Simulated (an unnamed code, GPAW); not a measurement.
# Optical response of a layer of TiBr2 (model structure), part 2 of 2

Wanted: the polarisability per area and the absorbance of a TiBr2 (model structure) sheet. The structure is a model built here, which may or may not match a known phase. The cell is first relaxed with the unnamed code.

GPAW 26.7.0; DFT, LDA, plane-wave PAW (GPAW data sets), scalar-relativistic, RPA, optical limit.

So far: The starting structure; Relaxation.

### Step 3. Ground state

First the ground state: is it a metal or has it a gap?

This step: DFT, LDA, plane-wave PAW (GPAW data sets), scalar-relativistic, ground state (GPAW 26.7.0).

The cell differs from the one that the last finished run ended in (c 30.302 → 19.527 Å).

Contents of gs.py:

```python
from ase import Atoms
from ase.dft.bandgap import bandgap
from gpaw import GPAW, PW, FermiDirac

atoms = Atoms(['Br', 'Br', 'Ti'],
              cell=[[3.371649505783, 0.000000002736, 0.000000000000],
                    [-1.685824755260, 2.919934123297, 0.000000000000],
                    [0.000000000000, 0.000000000000, 19.526505790000]],
              scaled_positions=[[0.000000000000, 1.000000000000, 0.585567240000],
                                [0.666666666667, 0.333333333333, 0.414432760000],
                                [0.333333333333, 0.666666666667, 0.500000000000]],
              pbc=[True, True, False])
atoms.calc = GPAW(mode=PW(450), xc='LDA', kpts={'size': (8, 8, 1), 'gamma': True},
                  occupations=FermiDirac(0.05), maxiter=150, txt='gs.txt')
print('energy (eV)', atoms.get_potential_energy())
print('Fermi level (eV)', atoms.calc.get_fermi_level())
print('valence electrons', atoms.calc.get_number_of_electrons())
print('gap (eV)', bandgap(atoms.calc, output=None)[0])
print('direct gap (eV)', bandgap(atoms.calc, direct=True, output=None)[0])
atoms.calc.write('gs.gpw')
```

Run with:

```console
$ OMP_NUM_THREADS=1 python gs.py
```

Numbers of over 12 decimals in the logs are rounded to 6 here.

The program printed:

```text
__  _  _
 | _ |_)|_||  |
 |__||  | ||/\| - 26.7.0

Versions:
  Python: 3.12.14
  ASE:    3.29.0
  Numpy:  2.5.5
  Scipy:  1.18.1
  Libxc:  7.0.0

Input parameters:
  mode=PW(ecut=450.000000),
  kpts=MonkhorstPack(size=(8, 8, 1), gamma=True),
  maxiter=150,
  occupations=Occupations(name='fermi-dirac', width=0.05, fixmagmom=False),
  xc=XC(name='LDA')

Diagonalizing LCAO Hamiltonian
Converting LCAO to pw mode

         Br

            Ti

               Br

Atoms  # Å, Bohr magnetons
|   | symbol |         x |        y |         z |    initial magnetic moments |
| 0 |     Br | -1.685825 | 2.919934 | 11.434082 | ( 0.0000,  0.0000,  0.0000) |
| 1 |     Br |  1.685825 | 0.973311 |  8.092424 | ( 0.0000,  0.0000,  0.0000) |
| 2 |     Ti | -0.000000 | 1.946623 |  9.763253 | ( 0.0000,  0.0000,  0.0000) |

Unit cell  # Å
| periodic |         x |        y |         z |   lengths |     angles |
|      yes |  3.371650 | 0.000000 |  0.000000 |  3.371650 |  90.000000 |
|      yes | -1.685825 | 2.919934 |  0.000000 |  3.371650 |  90.000000 |
|       no |  0.000000 | 0.000000 | 19.526506 | 19.526506 | 120.000000 |

Number of symmetries: 6
Symmetry operations  # r_c * U_cc + t_c -> r_c
|   | kind |            matrix            |
| 0 |  σ   |  1, 1, 0,  0,-1, 0,  0, 0, 1 |
| 1 |  E   |  1, 0, 0,  0, 1, 0,  0, 0, 1 |
| 2 |  C3  |  0, 1, 0, -1,-1, 0,  0, 0, 1 |
| 3 |  σ   |  0,-1, 0, -1, 0, 0,  0, 0, 1 |
| 4 |  σ   | -1, 0, 0,  1, 1, 0,  0, 0, 1 |
| 5 |  C3  | -1,-1, 0,  1, 0, 0,  0, 0, 1 |

BZ-sampling:
  Number of BZ points: 64
  Number of IBZ points: 10

  Monkhorst-Pack size: [8, 8, 1]
  Monkhorst-Pack shift: [0.0625, 0.0625, 0.0]

K-points  # in reciprocal-cell coordinates
|   |                                coordinates |     weight |
| 0 | (  0.00000000,   0.00000000,   0.00000000) | 0.01562500 |
| 1 | (  0.12500000,   0.00000000,   0.00000000) | 0.09375000 |
| 2 | (  0.25000000,  -0.12500000,   0.00000000) | 0.09375000 |
| 3 | (  0.25000000,   0.00000000,   0.00000000) | 0.09375000 |
| 4 | (  0.37500000,  -0.12500000,   0.00000000) | 0.18750000 |
| 5 | (  0.37500000,   0.00000000,   0.00000000) | 0.09375000 |
| 6 | (  0.37500000,   0.37500000,   0.00000000) | 0.09375000 |
| 7 | (  0.50000000,   0.25000000,   0.00000000) | 0.09375000 |
| 8 | (  0.50000000,   0.37500000,   0.00000000) | 0.18750000 |
| 9 | (  0.50000000,   0.50000000,   0.00000000) | 0.04687500 |

Plane wave coefficients: 4192
Cutoff: 450.000000 eV

Spin-components: 1 (collinear spins)
Bands:           20
Projectors:      16
Spin-degeneracy: 2
Datatype:        complex128

Parallelization:
  kpt:    1
  domain: 1
  band:   1

Density:
  Valence electrons: 26.0
  Components: 1
  Grid points: [18 18 96]
  Charge: 0.0  # |e|

Potential:
  Grid points: [18 18 96]

species:
  Br:
    name:    Bromine
    id:
    Z:       35.0
    valence: 7
    core:    28
    charge:  0.0  # [|e|]
    compensation charges:
      type: gauss
      rc: 0.35  # [Å]
      lmax: 2
    cutoffs:
      filter: 1.98  # [Å]
      core: 2.38  # [Å]
    projectors
    | kind |    occ | energy [eV] | rcut [Å] |
    |   4s |  2.000 |     -20.306 |    1.111 |
    |   4p |  5.000 |      -8.003 |    1.111 |
    |    s |        |       6.906 |    1.111 |
    |    p |        |      19.208 |    1.111 |
    |    d |        |       0.000 |    1.111 |

    Using partial waves for Br as LCAO basis

  Ti:
    name:    Titanium
    id:
    Z:       22.0
    valence: 12
    core:    10
    charge:  0.0  # [|e|]
    compensation charges:
      type: gauss
      rc: 0.38  # [Å]
      lmax: 2
    cutoffs:
      filter: 2.23  # [Å]
      core: 1.02  # [Å]
    projectors
    | kind |    occ | energy [eV] | rcut [Å] |
    |   3s |  2.000 |     -62.257 |    1.270 |
    |   4s |  2.000 |      -4.593 |    1.270 |
    |   3p |  6.000 |     -38.791 |    1.058 |
    |   4p |  0.000 |      -1.536 |    1.058 |
    |   3d |  2.000 |      -4.463 |    1.058 |
    |    d |        |      22.748 |    1.058 |

    Using partial waves for Ti as LCAO basis

Reference energy: -164799.037836  # eV

eigensolver:
  PPCG
  Converge bands: occupied
  niter=2

density mixing:
  MSR1-Mixer
  Pratt-step length: 0.05
  Maximum mixing coefficient: 0.75
  Old densities: 10
  SVD Regularization: 0.005
  Good broyden scale: 1.0
  Trust region scale: 1.0
  Backstep threshold: 4.0
  History deletion threshold: 6.0
  Fourier metric: weight=20.0, sigma=0.015

occupation numbers:
  Fermi-Dirac:
    width: 0.0500  # eV

poisson solver:
  ecut: 3600.000000  # eV

xc functional:
  name: None

convergence criteria:
- Maximum [total energy] change in last 3 cyles: 0.0005 eV / valence electron
- Maximum integral of absolute [dens]ity change: 0.0001 electrons / valence electron
- Maximum integral of absolute [eigenst]ate change: 4e-08 eV^2 / valence electron
maximum number of iterations: 150

SCF iterations
|iter     |      energy | eigst |  dens |
|iter:   1||  -15.278156 | +0.17 |       |
|iter:   2||  -15.163421 | -1.66 | -1.30 |
|iter:   3||  -14.972356 | -1.76 | -1.39 |
|iter:   4||  -14.960785 | -2.94 | -1.73 |
|iter:   5||  -14.960300c| -3.56 | -1.98 |
|iter:   6||  -14.960436c| -4.30 | -2.54 |
|iter:   7||  -14.960442c| -4.89 | -3.17 |
|iter:   8||  -14.960447c| -5.35 | -3.81 |
|iter:   9||  -14.960447c| -5.85 | -4.52c|
|iter:  10||  -14.960447c| -6.29 | -5.10c|
|iter:  11||  -14.960447c| -6.76 | -5.79c|
|iter:  12||  -14.960447c| -7.23 | -6.29c|
|iter:  13||  -14.960447c| -7.55c| -6.75c|

Converged in 13 steps
Energy contributions relative to reference atoms: (reference = -164799.037836)

Energy contributions:
  Kinetic:          23.344070
  Coulomb:         -20.575462
  Zero:             -0.198492
  External:          0.000000
  Xc:              -17.517571
  Entropy:          -0.025985
  Spinorbit:         0.000000
  ----------------------------
  Free energy:     -14.973440
  Extrapolated:    -14.960447

dipole moment: (-6.689123, -11.588658, -0.000029)  # |e|*Ang

Fermi level: -0.261
Eigenvalues  # (at kpt = [0.000, 0.000, 0.000])
| band index |      eig [eV] | occ [0-2] |
|          0 |       -57.321 |     2.000 |
|        ... |               |           |
|          5 |       -17.599 |     2.000 |
|          6 |        -7.421 |     2.000 |
|          7 |        -5.184 |     2.000 |
|          8 |        -4.137 |     2.000 |
|          9 |        -4.137 |     2.000 |
|         10 |        -2.861 |     2.000 |
|         11 |        -2.861 |     2.000 |
|         12 |        -0.778 |     2.000 |
|         13 |        -0.235 |     0.744 |
|         14 |        -0.235 |     0.742 |
|         15 |         1.365 |     0.000 |
|         16 |         1.365 |     0.000 |
|         17 |         2.357 |     0.000 |
|         18 |         3.137 |     0.000 |
|         19 |         3.690 |     0.000 |

No gap
No difference between direct/indirect transitions
vacuum-level: 3.654  # V

--- standard output ---
energy (eV) -14.960447
Fermi level (eV) -0.261172
valence electrons 26.0
gap (eV) 0.0
direct gap (eV) 0.0
```

This run has no spin polarisation, although Ti can carry a moment.

This step gave:

```
energy       : -14.96 eV
Fermi energy : -0.2612 eV
electrons    : 26
```

There are states at the Fermi level within the smearing, so the occupations stay smeared and the carriers get a Drude term.

### Step 4. Bands for the response

At the fixed density, many empty bands are solved on the mesh of the response, since the spectrum sums over them.

This step: DFT, LDA, plane-wave PAW (GPAW data sets), scalar-relativistic, bands at fixed density (GPAW 26.7.0).

Contents of nscf.py:

```python
from ase.dft.bandgap import bandgap
from gpaw import GPAW, FermiDirac

calc = GPAW('gs.gpw').fixed_density(kpts={'size': (30, 30, 1), 'gamma': True}, nbands=54, convergence={'bands': 48},
                                    occupations=FermiDirac(0.05), txt='nscf.txt')
print('gap (eV)', bandgap(calc, output=None)[0])
print('direct gap (eV)', bandgap(calc, direct=True, output=None)[0])
print('top band over the Fermi level (eV)', min(calc.get_eigenvalues(kpt=k)[47] for k in range(len(calc.get_ibz_k_points()))) - calc.get_fermi_level())
calc.write('full.gpw', mode='all')
```

Run with:

```console
$ OMP_NUM_THREADS=1 python nscf.py
```

The program printed:

```text
Diagonalizing LCAO Hamiltonian
Converting LCAO to pw mode
convergence criteria:
- Maximum integral of absolute [eigenst]ate change: 4e-08 eV^2 / valence electron
maximum number of iterations: 150

SCF iterations
|iter     |      energy | eigst |  dens |
|iter:   1||             | +3.40 |       |
|iter:   2||             | +2.02 |       |
|iter:   3||             | +1.09 |       |
|iter:   4||             | -0.08 |       |
|iter:   5||             | -1.07 |       |
|iter:   6||             | -2.00 |       |
|iter:   7||             | -2.82 |       |
|iter:   8||             | -3.62 |       |
|iter:   9||             | -4.37 |       |
|iter:  10||             | -5.06 |       |
|iter:  11||             | -5.62 |       |
|iter:  12||             | -6.11 |       |
|iter:  13||             | -6.53 |       |
|iter:  14||             | -6.89 |       |
|iter:  15||             | -7.27 |       |
|iter:  16||             | -7.56c|       |
SCF steps: 16
  __  _  _
 | _ |_)|_||  |
 |__||  | ||/\| - 26.7.0

Versions:
  Python: 3.12.14
  ASE:    3.29.0
  Numpy:  2.5.5
  Scipy:  1.18.1
  Libxc:  7.0.0

Input parameters:
  mode=PW(ecut=450.000000),
  convergence={'bands': 48},
  gpts=array([18, 18, 96]),
  kpts=MonkhorstPack(size=(30, 30, 1), gamma=True),
  maxiter=150,
  nbands=54,
  occupations=Occupations(name='fermi-dirac', width=0.05, fixmagmom=False),
  parallel={},
  xc=XC(name='LDA')

--- standard output ---
gap (eV) 0.0
direct gap (eV) 0.0
top band over the Fermi level (eV) 16.042055
```

### Step 5. Dielectric function, RPA

Local fields let the induced charge screen the field inside the cell, which as a rule lowers ε, most along directions where the density is uneven.

This step: DFT, LDA, plane-wave PAW (GPAW data sets), scalar-relativistic, RPA, optical limit (GPAW 26.7.0).

Contents of df.py:

```python
from gpaw.response.df import DielectricFunction

df = DielectricFunction('full.gpw', frequencies={'type': 'nonlinear', 'domega0': 0.03, 'omega2': 8},
                        ecut=50,
                        eta=0.15,
                        nbands=48,
                        truncation='2D',
                        rate=0.05,
                        txt='df.txt')
for direction in ['x', 'z']:
    df.get_polarizability(xc='RPA', direction=direction, filename=f'df_{direction}.csv')
```

Run with:

```console
$ OMP_NUM_THREADS=1 python df.py
```

The program printed:

```text
Using integrator: PointIntegrator
NonLinearFrequencyDescriptor(from 0.000 to 77.986 eV, 517 points)
Nonperiodic BCs:  [False False  True]
Using integrator: PointIntegrator
NonLinearFrequencyDescriptor(from 0.000 to 77.986 eV, 517 points)
Nonperiodic BCs:  [False False  True]
Using integrator: PointIntegrator

Calculating chi0 body with:
    Ground state adapter containing:
    Number of spins: 1
    Number of kpoints: 900
    Number of irreducible kpoints: 91
    Number of completely occupied states: 12
    Number of partially occupied states: 15

    Linear response parametrization:
    q_c: [0.0, 0.0, 0.0]
    Number of frequency points: 517
    Planewave cutoff: 50.0
    Number of bands: 48
    Number of planewaves: 137
    Broadening (eta): 0.15

Integrating chi0 body.

Symmetries of q_c:
    Direct symmetries (Uq -> q): 6
    Indirect symmetries (TUq -> q): 6
In total 12 allowed symmetries.

91 groups of equivalent kpoints. 89.888889% reduction.

Integral kind: spectral function

Calculating chi0 optical extensions with:
    Ground state adapter containing:
    Number of spins: 1
    Number of kpoints: 900
    Number of irreducible kpoints: 91
    Number of completely occupied states: 12
    Number of partially occupied states: 15

    Linear response parametrization:
    Number of frequency points: 517
    Planewave cutoff: 50.0
    Number of bands: 48
    Number of planewaves: 137
    Broadening (eta): 0.15
Integrating chi0 head and wings.

Symmetries of q_c:
    Direct symmetries (Uq -> q): 6
    Indirect symmetries (TUq -> q): 6
In total 12 allowed symmetries.

91 groups of equivalent kpoints. 89.888889% reduction.

Integral kind: spectral function wings

Calculating drude chi0 with:
    Number of frequency points:517
    Plasma frequency decay rate: 0.05 eV

    Ground state adapter containing:
    Number of spins: 1
    Number of kpoints: 900
    Number of irreducible kpoints: 91
    Number of completely occupied states: 12
    Number of partially occupied states: 15

Symmetries of q_c:
    Direct symmetries (Uq -> q): 6
    Indirect symmetries (TUq -> q): 6
In total 12 allowed symmetries.

91 groups of equivalent kpoints. 89.888889% reduction.

Integral kind: intraband
Plasma frequency:
[[2.15+0.j 0.  -0.j 0.  -0.j]
 [0.  -0.j 2.15+0.j 0.  -0.j]
 [0.  -0.j 0.  -0.j 0.01-0.j]]
```

This step gave:

| Quantity | Value |
| --- | --- |
| strongest absorbance peak | 10.20 eV |
| peak absorbance | 12.50 % |

Some rows of df_x.csv (energy; Re and Im without local fields; Re and Im with them):

```text
0.000000, 2948.497685, 0.000000, 2948.273938, 0.000000
0.460735, -35.802752, 28.099787, -36.008767, 28.107152
0.943989, -11.377152, 4.683629, -11.605622, 4.690197
1.451455, -3.726475, 1.618505, -3.960009, 1.614797
1.984998, -0.970389, 0.817336, -1.221061, 0.813047
2.546682, 0.642676, 0.727786, 0.359740, 0.695979
3.138794, 0.933596, 0.814813, 0.683217, 0.766464
3.763875, 1.769163, 0.520201, 1.470225, 0.485145
4.424758, 2.480325, 1.448105, 2.153376, 1.314969
5.124608, 2.700407, 2.346168, 2.364611, 2.130640
5.866977, 1.178182, 3.210591, 0.999676, 2.875457
6.655862, 0.233918, 2.484012, 0.165110, 2.274788
7.495775, 0.813375, 1.531694, 0.587131, 1.410426
8.391833, 0.513361, 2.574765, 0.259129, 2.418880
9.349861, 0.198133, 2.196011, -0.214793, 1.864706
10.376517, -0.542687, 2.504092, -0.594102, 1.912338
11.479449, -0.613792, 2.384466, -0.392528, 1.418359
12.667487, -0.957928, 1.544353, -0.532502, 1.123162
13.950874, -1.154887, 1.335548, -0.515436, 1.127328
15.341572, -1.072064, 0.658894, -0.767272, 0.790122
```

The absorbance of the free sheet, E ∥ x by photon energy; read off at these points:

| photon energy (eV) | absorbance of the free sheet, E ∥ x (%) |
| --- | --- |
| 0.50 | 7.17 |
| 1.00 | 2.45 |
| 1.50 | 1.40 |
| 2.00 | 1.01 |
| 2.50 | 1.04 |
| 3.00 | 1.62 |
| 3.50 | 1.19 |
| 4.00 | 1.54 |
| 4.50 | 3.78 |
| 5.00 | 5.68 |
| 5.50 | 9.45 |
| 6.00 | 9.70 |
| 6.28 | 9.88 |
| 6.50 | 9.32 |
| 7.00 | 7.77 |
| 7.50 | 6.31 |
| 8.00 | 9.63 |
| 8.27 | 11.6 |
| 8.50 | 11.1 |
| 9.00 | 10.4 |
| 9.50 | 9.32 |
| 10.00 | 11.4 |
| 10.17 | 12.5 |
| 10.50 | 10.5 |
| 11.00 | 9.27 |
| 11.50 | 9.38 |
| 11.79 | 10.2 |
| 12.00 | 10.0 |
| 12.50 | 8.63 |
| 13.00 | 9.04 |
| 13.50 | 9.57 |
| 14.00 | 9.26 |
| 14.31 | 9.80 |
| 14.50 | 9.60 |
| 15.00 | 7.96 |
| 15.50 | 6.90 |
| 16.00 | 6.35 |

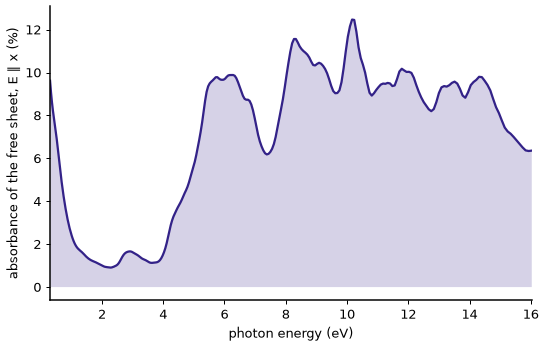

Absorbance of the free sheet, E ∥ x against photon energy.

The Im polarisability per area has structure finer than the step of the table below, so its rows give means over 1 eV, whole bins alone (the curve runs from 0.305 to 16.0 eV). Peaks (eV: height): E ∥ x 5.6: 3.00, 8.3: 2.49, 10.2: 2.21; E ∥ z 4.2: 0.0618, 12.8: 0.276.

Im polarisability per area against photon energy; means over each step:

| photon energy (eV) | E ∥ x (Å) | E ∥ z (Å) |
| --- | --- | --- |
| 1 | 6.62 | 0.00162 |
| 2 | 0.882 | 0.00521 |
| 3 | 0.771 | 0.00497 |
| 4 | 0.782 | 0.0414 |
| 5 | 2.03 | 0.0400 |
| 6 | 2.83 | 0.0271 |
| 7 | 1.88 | 0.0322 |
| 8 | 2.03 | 0.0582 |
| 9 | 2.04 | 0.0830 |
| 10 | 1.88 | 0.0901 |
| 11 | 1.49 | 0.149 |
| 12 | 1.41 | 0.195 |
| 13 | 1.18 | 0.248 |
| 14 | 1.17 | 0.199 |
| 15 | 0.926 | 0.244 |

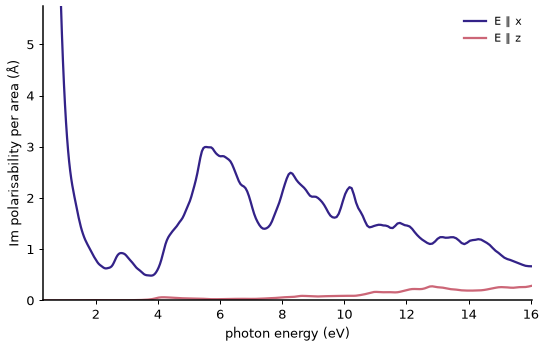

Im polarisability per area against photon energy. Below 1 eV the curve runs off the scale.

Re polarisability per area against photon energy:

| photon energy (eV) | E ∥ x (Å) | E ∥ z (Å) |
| --- | --- | --- |
| 1 | -10.2 | 0.395 |
| 2 | -1.17 | 0.398 |
| 3 | 0.598 | 0.412 |
| 4 | 1.93 | 0.442 |
| 5 | 2.33 | 0.400 |
| 6 | 0.875 | 0.420 |
| 7 | -0.0447 | 0.440 |
| 8 | 0.970 | 0.473 |
| 9 | -0.0433 | 0.465 |
| 10 | 0.132 | 0.494 |
| 11 | -0.370 | 0.523 |
| 12 | -0.508 | 0.544 |
| 13 | -0.390 | 0.462 |
| 14 | -0.523 | 0.477 |
| 15 | -0.823 | 0.525 |
| 16 | -0.673 | 0.571 |

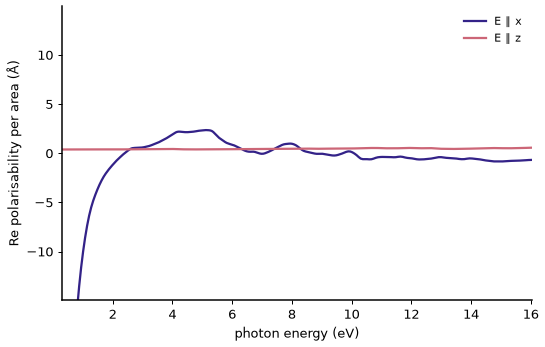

Re polarisability per area, plotted against photon energy. Below 1 eV the curve runs off the scale.

### Step 6. Outcome

| Quantity | Value |
| --- | --- |
| strongest absorbance peak | 10.2 eV |
| peak absorbance | 12.5 % |

At this level (LDA, RPA) the TiBr2 sheet is metallic or nearly so and absorbs 0.9 % of green light at normal incidence. In the base run the highest peak of the absorbance, the carriers’ rise at the lowest energies apart, is 12.5 % of normally incident light, at 10.20 eV (E ∥ x, up to 16 eV). The carriers' damping of 0.05 eV is typed, not computed; it shapes the response at the lowest energies. The run has no spin polarisation; magnetic order or correlation, untested here, could change the spectrum. The sum runs over mesh points, so small or evenly spaced maxima can still be ripples of the mesh. The curves end at 16 eV, about where the summed bands run out. GPAW gives the polarisability directly, with the Coulomb interaction cut off across the sheet. In this version of GPAW the matrix elements of the optical limit are incomplete, which can lower ε − 1 by up to a tenth where first-row anions or d states rule, and shift it by more in d metals. GPAW's carrier term has the form −ωp²/(ω + i·rate)², which damps like twice the rate and fails at low energy, so the curves leave the lowest energies out. Besides steps told in other documents, this task had 1 step that the program refused or didn't finish; those not told in a step above aren't shown.

[Machine, clock and banner lines and Python warnings are left out of the logs.]

[Logs are printed without paths, hosts, clocks, repeated set-up lines and the standing remarks that a program may print on its own settings, such as how far it seeks lower states.]

[Hosts, paths, dates, database ids (printed as entryN), source tags and the programs' standing remarks are cut or masked in the printed files.]
